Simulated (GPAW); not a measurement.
# Quasiparticle gap of NaHO (R3m) in GPAW, part 2 of 2

Wanted: ground state, empty states, screening and self-energy for NaHO (R3m).

GPAW 26.7.0; LDA and many-body steps on it, plane waves. Known limits of the many-body steps: not at the basis limit; coarse k mesh.

So far. Step 3 (Bands along the symmetry lines): The gap is 3.081 eV, as in the run before at this level. Step 4 (Empty states on the mesh, 4×4×4 mesh, 82 bands): On this mesh the gap is 3.081 eV.

## 5. Screening and self-energy, 4×4×4 mesh, 72 bands, screening to 100 eV

G0W0 replaces the xc potential by the self-energy, built once from these orbitals. Only a window of levels is corrected, while the sums run over the empty bands that the input names.

This step: G0W0 on LDA, plane waves, PAW.

File run.py:

```python
import json
import numpy as np
from gpaw.mpi import world
from gpaw.response.g0w0 import G0W0

gw = G0W0('full.gpw',
    filename='gw',
    kpts=[0],
    bands=(5, 9),
    ecut=100,
    nbands=72,
    integrate_gamma='WS',
    ppa=True)
gw.calculate()
res = {mode: {k: v for k, v in r.items() if k != 'sigma_eskwn'}
       for mode, r in gw.all_results.items()}

if world.rank == 0:
    with open('result.json', 'w') as f:
        json.dump(res, f, default=lambda x: x.tolist())
```

The run is started by

```bash
$ mpirun -n 4 gpaw python run.py
```

Numbers of over 12 decimals in the logs are rounded to 6 here.

The log of the run:

```text
Using integrator: PointIntegrator
FrequencyGridDescriptor(from 0.000+0.000j to 0.000+27.211j eV, 2 points)
Nonperiodic BCs:  [False False False]
Using integrator: PointIntegrator
FrequencyGridDescriptor(from 0.000+0.000j to 0.000+27.211j eV, 2 points)
Nonperiodic BCs:  [False False False]
  ___  _ _ _
 |   || | | |
 | | || | | |
 |__ ||_____|
 |___|

BZ k-points: Symmetries present (total): 6

  [... matrices ...]
64 k-points: 4 x 4 x 4 Monkhorst-Pack grid + [1/8,1/8,1/8]
13 k-points in the irreducible part of the Brillouin zone
       k-points in crystal coordinates                weights
   0:     0.00000000    0.00000000    0.00000000          1/64
   1:     0.25000000    0.00000000   -0.25000000          6/64
   2:     0.25000000    0.00000000    0.00000000          6/64
   3:     0.25000000    0.25000000   -0.25000000          6/64
   4:     0.25000000    0.25000000    0.00000000          6/64
   5:     0.25000000    0.25000000    0.25000000          2/64
   6:     0.50000000    0.00000000    0.00000000          3/64
   7:     0.50000000    0.25000000   -0.25000000          6/64
   8:     0.50000000    0.25000000    0.00000000         12/64
   9:     0.50000000    0.25000000    0.25000000          6/64
          ...
  12:     0.50000000    0.50000000    0.50000000          1/64

Distributing spins, k-points and bands (1 x 1 x 4) over 4 processes
Number of blocks: 1

Quasi particle states:
k-points (IBZ indices): [0]
Band range: (5, 9)
  [... matrices ...]
Computational parameters:
Plane wave cut-off: 100 eV
Number of bands: 72
Coulomb cutoff: None
Broadening: 0.1 eV

fxc modes: GW
Kernel: RPA
Using Godby-Needs plasmon-pole approximation:
  Fitting energy: i*E0, E0 = 1.000 Hartree
Summing all q:

Calculating screened Coulomb potential
No Coulomb truncation
FrequencyGridDescriptor(from 0.000+0.000j to 0.000+27.211j eV, 2 points)
Removing empty qpoint cache files...

Calculating chi0 body with:
    Ground state adapter containing:
    Number of spins: 1
    Number of kpoints: 64
    Number of irreducible kpoints: 13
    Number of completely occupied states: 7
    Number of partially occupied states: 7
    Occupied states memory: 0.8544921875 M / cpu

    Linear response parametrization:
    q_c: [0.0, 0.0, 0.0]
    Number of frequency points: 2
    Planewave cutoff: 100.0
    Number of bands: 72
    Number of planewaves: 77
    Broadening (eta): 1e-06
    comm.size: 4
    kncomm.size: 4
    blockcomm.size: 1

    Memory estimate of potentially large arrays:
        chi0_wGG: 0.180939 M / cpu
Integrating chi0 body.

Symmetries of q_c:
    Direct symmetries (Uq -> q): 6
    Indirect symmetries (TUq -> q): 6
In total 12 allowed symmetries.

  [... matrices ...]
13 groups of equivalent kpoints. 79.6875% reduction.

Integral kind: response function
Integrating chi0 head and wings.

Symmetries of q_c:
    Direct symmetries (Uq -> q): 6
    Indirect symmetries (TUq -> q): 6
In total 12 allowed symmetries.

  [... matrices ...]
13 groups of equivalent kpoints. 79.6875% reduction.

Integral kind: response function wings

Calculating chi0 body with:
    Ground state adapter containing:
    Number of spins: 1
    Number of kpoints: 64
    Number of irreducible kpoints: 13
    Number of completely occupied states: 7
    Number of partially occupied states: 7
    Occupied states memory: 0.8544921875 M / cpu

    Linear response parametrization:
[... the further q-points ...]

Results:
f:      Occupation numbers
eps:     KS-eigenvalues [eV]
vxc:     KS vxc [eV]
exx:     Exact exchange [eV]
sigma:   Self-energies [eV]
dsigma:  Self-energy derivatives
Z:       Renormalization factors
qp:      QP-energies [eV]

k-point 0 (0): (0.000, 0.000, 0.000)                GW
band       f     eps     vxc     exx   sigma  dsigma       Z      qp
                                                                   GW
   5   1.000  -0.747 -20.040 -25.715   3.999  -0.269   0.788  -2.068
   6   1.000  -0.747 -20.040 -25.715   3.999  -0.269   0.788  -2.068
   7   0.000   2.334 -10.957  -6.376  -2.900  -0.158   0.863   3.786
   8   0.000  12.067  -7.755  -2.346  -3.546  -0.157   0.864  13.677
```

Run time: 9.7 s. Hardware: 4 MPI ranks of Arm Neoverse V2, shared host; peak memory 0.95 GiB; 38 s of CPU time.

This step gave:

- G0W0 gap on the points computed: 5.853 eV
- least direct G0W0 gap on the computed points: 5.853 eV
- Z at the valence top: 0.7879
- Z at the conduction bottom: 0.8635
- starting gap on the mesh: 3.081 eV
- k of the valence top: 0, 0, 0
- k of the conduction bottom: 0, 0, 0

The gap on the mesh goes from 3.08 eV to 5.85 eV, a correction of +2.77 eV.

Limits: finite bands, cutoff and mesh; coarse k mesh. v1 is the top filled band, c1 the lowest empty one. Levels before and after the correction, in eV, zero at the valence-band top of each column:

|  | conduction bottom | valence top |
| --- | --- | --- |
| Kohn-Sham | 3.08 | 0.00 |
| G0W0 | 5.85 | 0.00 |

|  | level | energy (eV) |
| --- | --- | --- |
| Kohn-Sham | Γ v2-v1 | 0.000 |
| Kohn-Sham | Γ c1 | 3.081 |
| Kohn-Sham | Γ c2 | 12.814 |
| G0W0 | Γ v2-v1 | 0.000 |
| G0W0 | Γ c1 | 5.853 |
| G0W0 | Γ c2 | 15.745 |

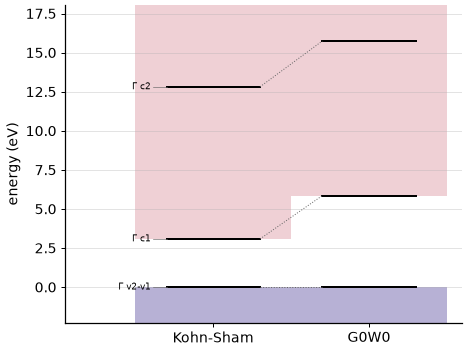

Levels before and after the correction. Shaded: valence and conduction bands.

## 6. Where the time went

Times are wall times on 4 MPI ranks of Arm Neoverse V2, shared host, good to a factor of about two.

| step | time | share | memory (GiB) |
| --- | --- | --- | --- |
| ground state | 4.9 s | 19 % | 0.62 |
| bands along the symmetry lines | 4 s | 16 % | 0.59 |
| empty states on the mesh | 6.7 s | 26 % | 1.0 |
| screening and self-energy | 9.7 s | 38 % | 0.95 |

## 7. Results

| Property | Result |
| --- | --- |
| LDA gap | 3.08 eV, direct |
| G0W0 gap on the mesh | 5.85 eV |
| GW settings | 4×4×4 mesh, 72 bands, screening to 100 eV, Godby-Needs plasmon pole |
| known limits | not at the basis limit; coarse k mesh |

In words: G0W0 moves the gap on the mesh from 3.08 eV to 5.85 eV (+2.77 eV), with Z of 0.79 and 0.86 at the edges. Only 1 of the mesh's irreducible points was corrected, so a valley elsewhere could overtake. Bands and cutoff are finite, so the gap is not at the basis limit. The miss can reach some tenths of an eV and take either sign; the mesh is an error of its own. These stock PAW sets were not made for GW. In the G0W0 run levels were corrected at 1 k point alone, so a gap called «on the mesh» is the least over those, and an edge elsewhere would be missed. The 4×4×4 mesh is coarse for this cell, which bears on the long-range parts of exchange and screening.

[Paths, hosts, dates, memory and timing lines, banners, echoed tables and standing remarks are left out of the program output.]

[Logs are printed without paths, hosts, clocks, repeated set-up lines and the standing remarks that a program may print on its own settings, such as how far it seeks lower states.]

[Runs of the session that timed out or met a known fault of the program may be left out.]

[Hosts, paths, dates, database ids (printed as entryN), source tags and the programs' standing remarks are cut or masked in the printed files.]
